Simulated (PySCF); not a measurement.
**U⁷⁰⁺, U⁷¹⁺: ionisation energy in even-tempered 17s13p7d4f3g**

Wanted: the ionisation energy of uranium, up a ladder of methods.

The numbers are computed with PySCF 2.14.0 (unrestricted determinants in a Gaussian basis, no spin-orbit coupling in the energies), except any that are marked as measured or tabulated.

### 1 Starting point

| Item | Value |
| --- | --- |
| Element | uranium (Z = 92) |
| Basis | an even-tempered Gaussian basis (17 s from 23 bohr⁻², ratio 2.5; 13 p from 30 bohr⁻², ratio 2.5; 7 d from 30 bohr⁻², ratio 2.5; 4 f from 110 bohr⁻², ratio 2.7; 3 g from 160 bohr⁻², ratio 2.7) |
| Hamiltonian | the spin-free X2C one-electron Hamiltonian (Gaussian nucleus) |
| State 1 | U⁷⁰⁺: [Ar] 3d4, high-spin 5D determinant |
| State 2 | U⁷¹⁺: [Ar] 3d3, high-spin 4F determinant |
| Methods | UHF, LDA, PBE, PBE0, r2SCAN, M06-L, TPSSh, MP2 |
| Core shells frozen in the correlated runs | outer shells: [Ne] (for U⁷⁰⁺) |

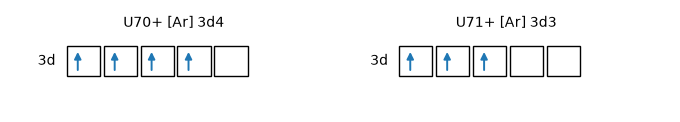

Outer shells as boxes.

One driver process ran all states and methods and kept the integrals in memory. Each run is shown as a PySCF script that sums up its settings (the driver passes frozen orbitals as a list and adds second-order terms of double hybrids); the logs are those of the runs themselves. The driver starts from symmetry-adapted Hartree-Fock orbitals, holds the occupation by maximum overlap and uses a logarithmic radial grid for functionals, so a plain start would take other cycles.

The integrals over 146 functions and the set-up took 1.8 s of CPU time.

### 2 U⁷⁰⁺, method by method

Level: UHF.

Contents of input.py:

```python
from pyscf import gto, scf, dft, mp, cc
mol = gto.M(atom="U 0 0 0", charge=70, spin=4, symmetry="D2h",
            basis=gto.etbs([(0, 17, 23, 2.5), (1, 13, 30, 2.5), (2, 7, 30, 2.5), (3, 4, 110, 2.7), (4, 3, 160, 2.7)]),
            nucmod="G")
mf = scf.UHF(mol).sfx2c1e()
mf.irrep_nelec = {'Ag': (4, 3), 'B1g': (1, 0), 'B2g': (1, 0), 'B3g': (1, 0), 'B1u': (2, 2), 'B2u': (2, 2), 'B3u': (2, 2)}
mf.kernel()
```

Standard output:

```text
damping factor = 0
level_shift factor = 0
DIIS = <class 'pyscf.scf.diis.CDIIS'>
diis_start_cycle = 1
diis_space = 10
diis_damp = 0
SCF conv_tol = 1e-09
SCF conv_tol_grad = None
number electrons alpha = 13  beta = 9
cycle= 1 E= -22598.2512295631  delta_E= -0.0085  |g|= 0.0501  |ddm|= 0.00917
cycle= 2 E= -22598.2512459862  delta_E= -1.64e-05  |g|= 0.00317  |ddm|= 0.000585
cycle= 3 E= -22598.2512460881  delta_E= -1.02e-07  |g|= 0.000106  |ddm|= 5.31e-05
cycle= 4 E= -22598.2512460882  delta_E= -1.02e-10  |g|= 4.99e-07  |ddm|= 1.85e-06
converged SCF energy = -22598.2512460882  <S^2> = 6.0000773  2S+1 = 5.0000309
```

It used 21 s of CPU time after the integrals (shared host).

Orbital energies by shell (radii are means over both spins):

```csv
shell,electrons,mean orbital energy (eV),spread (eV),rms radius (bohr)
1s α,1,-121787.3,0,0.0153
1s β,1,-121786.3,0,0.0153
2s α,1,-27264.3,0,0.0615
2s β,1,-27218.7,0,0.0615
2p α,3,-23722.6,2.863,0.0578
2p β,3,-23673.0,12.179,0.0578
3s α,1,-10412.1,0,0.151
3s β,1,-10353.5,0,0.151
3p α,3,-9385.9,6.105,0.154
3p β,3,-9316.5,14.774,0.154
3d α,4,-8554.9,15.391,0.138
```

⟨S²⟩ = 6.000, ⟨L²⟩ = 6.00.

Spin-orbit constants on these orbitals (cm⁻¹; bare nucleus, screened nucleus, mean field): 3d 738200, 658000, 652400. To first order in LS coupling the lowest level has J = 0 and lies 121 eV below the centre of the term.

Spin-orbit coupling is strong in this species (close to jj coupling), so the high-spin LS determinant is a model state, not a physical level.

Level: LDA.

input.py differs from the last one in:

```diff
@@ -4,3 +4,3 @@
             nucmod="G")
-mf = scf.UHF(mol).sfx2c1e()
+mf = dft.UKS(mol, xc="LDA,VWN").sfx2c1e()
 mf.irrep_nelec = {'Ag': (4, 3), 'B1g': (1, 0), 'B2g': (1, 0), 'B3g': (1, 0), 'B1u': (2, 2), 'B2u': (2, 2), 'B3u': (2, 2)}
```

Standard output:

```text
damping factor = 0
level_shift factor = 0
DIIS = <class 'pyscf.scf.diis.CDIIS'>
diis_start_cycle = 1
diis_space = 10
diis_damp = 0
SCF conv_tol = 1e-09
SCF conv_tol_grad = None
number electrons alpha = 13  beta = 9
XC functionals = LDA,VWN
    P. A. M. Dirac.,  Math. Proc. Cambridge Philos. Soc. 26, 376 (1930)
    F. Bloch.,  Z. Phys. 57, 545 (1929)
    S. H. Vosko, L. Wilk, and M. Nusair.,  Can. J. Phys. 58, 1200 (1980)
cycle= 1 E= -22585.3910246041  delta_E= -0.0343  |g|= 0.107  |ddm|= 0.0298
cycle= 2 E= -22585.3910352264  delta_E= -1.06e-05  |g|= 0.0057  |ddm|= 0.000486
cycle= 3 E= -22585.3910352816  delta_E= -5.52e-08  |g|= 0.00021  |ddm|= 4.01e-05
cycle= 4 E= -22585.3910352817  delta_E= -1.27e-10  |g|= 1.92e-06  |ddm|= 1.99e-06
converged SCF energy = -22585.3910352817  <S^2> = 6.000018  2S+1 = 5.0000072
```

CPU time 2.8 s on a shared host, the integrals not counted.

Level: PBE.

input.py differs from the last one in:

```diff
@@ -4,3 +4,3 @@
             nucmod="G")
-mf = dft.UKS(mol, xc="LDA,VWN").sfx2c1e()
+mf = dft.UKS(mol, xc="PBE").sfx2c1e()
 mf.irrep_nelec = {'Ag': (4, 3), 'B1g': (1, 0), 'B2g': (1, 0), 'B3g': (1, 0), 'B1u': (2, 2), 'B2u': (2, 2), 'B3u': (2, 2)}
```

Standard output:

```text
damping factor = 0
level_shift factor = 0
DIIS = <class 'pyscf.scf.diis.CDIIS'>
diis_start_cycle = 1
diis_space = 10
diis_damp = 0
SCF conv_tol = 1e-09
SCF conv_tol_grad = None
number electrons alpha = 13  beta = 9
XC functionals = PBE
    J. P. Perdew, K. Burke, and M. Ernzerhof.,  Phys. Rev. Lett. 77, 3865 (1996)
    J. P. Perdew, K. Burke, and M. Ernzerhof.,  Phys. Rev. Lett. 78, 1396 (1997)
    J. P. Perdew, K. Burke, and M. Ernzerhof.,  Phys. Rev. Lett. 77, 3865 (1996)
    J. P. Perdew, K. Burke, and M. Ernzerhof.,  Phys. Rev. Lett. 78, 1396 (1997)
cycle= 1 E= -22602.1512089741  delta_E= -0.0309  |g|= 0.0506  |ddm|= 0.0216
cycle= 2 E= -22602.1512123609  delta_E= -3.39e-06  |g|= 0.00111  |ddm|= 0.000226
cycle= 3 E= -22602.1512123638  delta_E= -2.9e-09  |g|= 3.17e-05  |ddm|= 7.51e-06
cycle= 4 E= -22602.1512123638  delta_E= -2.18e-11  |g|= 1.75e-06  |ddm|= 2.63e-07
converged SCF energy = -22602.1512123638  <S^2> = 6.0000224  2S+1 = 5.000009
```

CPU time 3.7 s on a shared host, the integrals not counted.

Level: PBE0.

input.py differs from the last one in:

```diff
@@ -4,3 +4,3 @@
             nucmod="G")
-mf = dft.UKS(mol, xc="PBE").sfx2c1e()
+mf = dft.UKS(mol, xc="PBE0").sfx2c1e()
 mf.irrep_nelec = {'Ag': (4, 3), 'B1g': (1, 0), 'B2g': (1, 0), 'B3g': (1, 0), 'B1u': (2, 2), 'B2u': (2, 2), 'B3u': (2, 2)}
```

Standard output:

```text
damping factor = 0
level_shift factor = 0
DIIS = <class 'pyscf.scf.diis.CDIIS'>
diis_start_cycle = 1
diis_space = 10
diis_damp = 0
SCF conv_tol = 1e-09
SCF conv_tol_grad = None
number electrons alpha = 13  beta = 9
XC functionals = PBE0
    C. Adamo and V. Barone.,  J. Chem. Phys. 110, 6158 (1999)
    M. Ernzerhof and G. E. Scuseria.,  J. Chem. Phys. 110, 5029 (1999)
cycle= 1 E= -22601.4558007084  delta_E= -0.0197  |g|= 0.0418  |ddm|= 0.0169
cycle= 2 E= -22601.4558033603  delta_E= -2.65e-06  |g|= 0.000664  |ddm|= 0.000222
cycle= 3 E= -22601.455803362  delta_E= -1.68e-09  |g|= 3.01e-05  |ddm|= 6.78e-06
cycle= 4 E= -22601.455803362  delta_E=    0  |g|= 1.62e-06  |ddm|= 2.59e-07
converged SCF energy = -22601.455803362  <S^2> = 6.0000324  2S+1 = 5.0000129
```

CPU time 6.3 s on a shared host, the integrals not counted.

Level: r2SCAN.

input.py differs from the last one in:

```diff
@@ -4,3 +4,3 @@
             nucmod="G")
-mf = dft.UKS(mol, xc="PBE0").sfx2c1e()
+mf = dft.UKS(mol, xc="R2SCAN").sfx2c1e()
 mf.irrep_nelec = {'Ag': (4, 3), 'B1g': (1, 0), 'B2g': (1, 0), 'B3g': (1, 0), 'B1u': (2, 2), 'B2u': (2, 2), 'B3u': (2, 2)}
```

Standard output:

```text
damping factor = 0
level_shift factor = 0
DIIS = <class 'pyscf.scf.diis.CDIIS'>
diis_start_cycle = 1
diis_space = 10
diis_damp = 0
SCF conv_tol = 1e-09
SCF conv_tol_grad = None
number electrons alpha = 13  beta = 9
XC functionals = R2SCAN
    J. W. Furness, A. D. Kaplan, J. Ning, J. P. Perdew, and J. Sun.,  J. Phys. Chem. Lett. 11, 8208-8215 (2020)
    J. W. Furness, A. D. Kaplan, J. Ning, J. P. Perdew, and J. Sun.,  J. Phys. Chem. Lett. 11, 9248-9248 (2020)
    J. W. Furness, A. D. Kaplan, J. Ning, J. P. Perdew, and J. Sun.,  J. Phys. Chem. Lett. 11, 8208-8215 (2020)
    J. W. Furness, A. D. Kaplan, J. Ning, J. P. Perdew, and J. Sun.,  J. Phys. Chem. Lett. 11, 9248-9248 (2020)
cycle= 1 E= -22601.7567833005  delta_E= -0.0183  |g|= 0.0488  |ddm|= 0.0158
cycle= 2 E= -22601.7567860372  delta_E= -2.74e-06  |g|= 0.001  |ddm|= 0.000212
cycle= 3 E= -22601.756786039  delta_E= -1.75e-09  |g|= 3.97e-05  |ddm|= 6.18e-06
cycle= 4 E= -22601.756786039  delta_E= -7.28e-12  |g|= 1.88e-06  |ddm|= 2.98e-07
converged SCF energy = -22601.756786039  <S^2> = 6.0000439  2S+1 = 5.0000176
```

It used 9.7 s of CPU time after the integrals (shared host).

Level: M06-L.

input.py differs from the last one in:

```diff
@@ -4,3 +4,3 @@
             nucmod="G")
-mf = dft.UKS(mol, xc="R2SCAN").sfx2c1e()
+mf = dft.UKS(mol, xc="M06L").sfx2c1e()
 mf.irrep_nelec = {'Ag': (4, 3), 'B1g': (1, 0), 'B2g': (1, 0), 'B3g': (1, 0), 'B1u': (2, 2), 'B2u': (2, 2), 'B3u': (2, 2)}
```

Standard output:

```text
damping factor = 0
level_shift factor = 0
DIIS = <class 'pyscf.scf.diis.CDIIS'>
diis_start_cycle = 1
diis_space = 10
diis_damp = 0
SCF conv_tol = 1e-09
SCF conv_tol_grad = None
number electrons alpha = 13  beta = 9
XC functionals = M06L
    Y. Zhao and D. G. Truhlar.,  J. Chem. Phys. 125, 194101 (2006)
    Y. Zhao and D. G. Truhlar.,  J. Chem. Phys. 125, 194101 (2006)
    Y. Zhao and D. G. Truhlar.,  Theor. Chem. Acc. 120, 215 (2008)
cycle= 1 E= -22600.5555897019  delta_E= -0.0154  |g|= 0.428  |ddm|= 0.0234
cycle= 2 E= -22600.5555921339  delta_E= -2.43e-06  |g|= 0.00767  |ddm|= 0.0002
cycle= 3 E= -22600.5555921352  delta_E= -1.34e-09  |g|= 3.1e-05  |ddm|= 5.5e-06
cycle= 4 E= -22600.5555921352  delta_E= -1.46e-11  |g|= 4.23e-07  |ddm|= 1.75e-07
converged SCF energy = -22600.5555921352  <S^2> = 6.0000573  2S+1 = 5.0000229
```

CPU time 9.6 s on a shared host, the integrals not counted.

Level: TPSSh.

input.py differs from the last one in:

```diff
@@ -4,3 +4,3 @@
             nucmod="G")
-mf = dft.UKS(mol, xc="M06L").sfx2c1e()
+mf = dft.UKS(mol, xc="TPSSH").sfx2c1e()
 mf.irrep_nelec = {'Ag': (4, 3), 'B1g': (1, 0), 'B2g': (1, 0), 'B3g': (1, 0), 'B1u': (2, 2), 'B2u': (2, 2), 'B3u': (2, 2)}
```

Standard output:

```text
damping factor = 0
level_shift factor = 0
DIIS = <class 'pyscf.scf.diis.CDIIS'>
diis_start_cycle = 1
diis_space = 10
diis_damp = 0
SCF conv_tol = 1e-09
SCF conv_tol_grad = None
number electrons alpha = 13  beta = 9
XC functionals = TPSSH
    V. N. Staroverov, G. E. Scuseria, J. Tao, and J. P. Perdew.,  J. Chem. Phys. 119, 12129 (2003)
cycle= 1 E= -22601.7681050971  delta_E= -0.0176  |g|= 0.0465  |ddm|= 0.0174
cycle= 2 E= -22601.7681077944  delta_E= -2.7e-06  |g|= 0.000782  |ddm|= 0.000188
cycle= 3 E= -22601.7681077959  delta_E= -1.49e-09  |g|= 1.54e-05  |ddm|= 5.45e-06
cycle= 4 E= -22601.7681077959  delta_E= 1.09e-11  |g|= 6.98e-07  |ddm|= 1.28e-07
converged SCF energy = -22601.7681077959  <S^2> = 6.0000305  2S+1 = 5.0000122
```

CPU time 12 s on a shared host, the integrals not counted.

Level: MP2 (outer shells).

input.py differs from the last one in:

```diff
@@ -4,4 +4,5 @@
             nucmod="G")
-mf = dft.UKS(mol, xc="TPSSH").sfx2c1e()
+mf = scf.UHF(mol).sfx2c1e()
 mf.irrep_nelec = {'Ag': (4, 3), 'B1g': (1, 0), 'B2g': (1, 0), 'B3g': (1, 0), 'B1u': (2, 2), 'B2u': (2, 2), 'B3u': (2, 2)}
 mf.kernel()
+mp.UMP2(mf, frozen=5).kernel()
```

The driver printed no log here.

CPU time 6.1 s on a shared host, the integrals not counted.

With 12 electrons correlated, the MP2 correlation energy is -0.50611 hartree (-0.17168 same spin, -0.33444 opposite spin); the SCS form gives -0.45855. Largest pairs of shells: 3p-3d -0.1931, 3p-3p -0.1744, 3s-3p -0.0519, 3d-3d -0.0445, 3s-3d -0.0340.

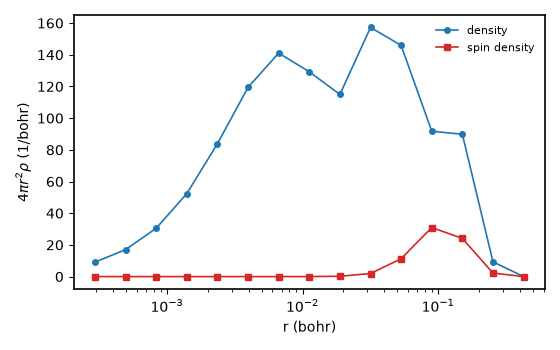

Radial density 4πr²ρ of U⁷⁰⁺ at UHF, without picture-change correction, at 15 stored radii joined by straight lines.

(Continued in part 2 of 2.)
